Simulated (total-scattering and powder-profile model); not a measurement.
# When intensities mislead: texture in BaVO₃

BaVO₃, trigonal, space group P3̄m1 (No. 164), with a = 5.778 Å and c = 11.741 Å (computed by DFT). The lines were simulated for X-rays of 0.4592 Å, once for crystallites that point in all directions alike and once for a sample with a preferred orientation. Lines that stand closer than their width are drawn as one, and each pattern is scaled to its own strongest.

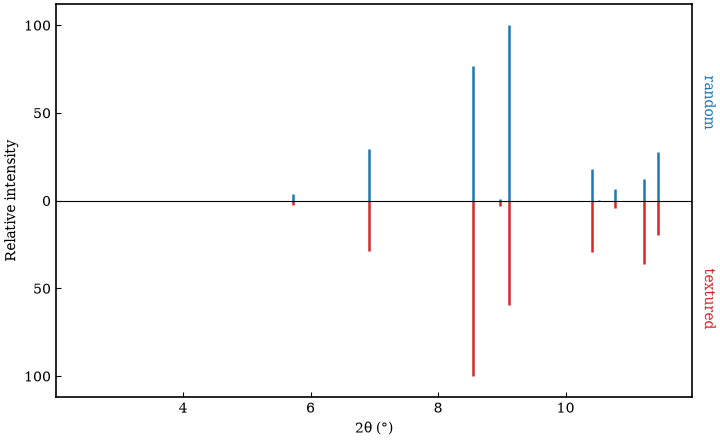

(110) at 9.1° changes most, from 100 % to 60 % of the strongest peak. The texture follows the March–Dollase function with parameter 0.7, under 1: crystallites lie mostly with (001) planes parallel to the sample's surface, as plates do, and reflections of planes near to them gain. Positions don't change, so such a pattern still fits the lattice but not the intensities that the structure alone would give. The run says nothing on whether this crystal structure is the stable one.
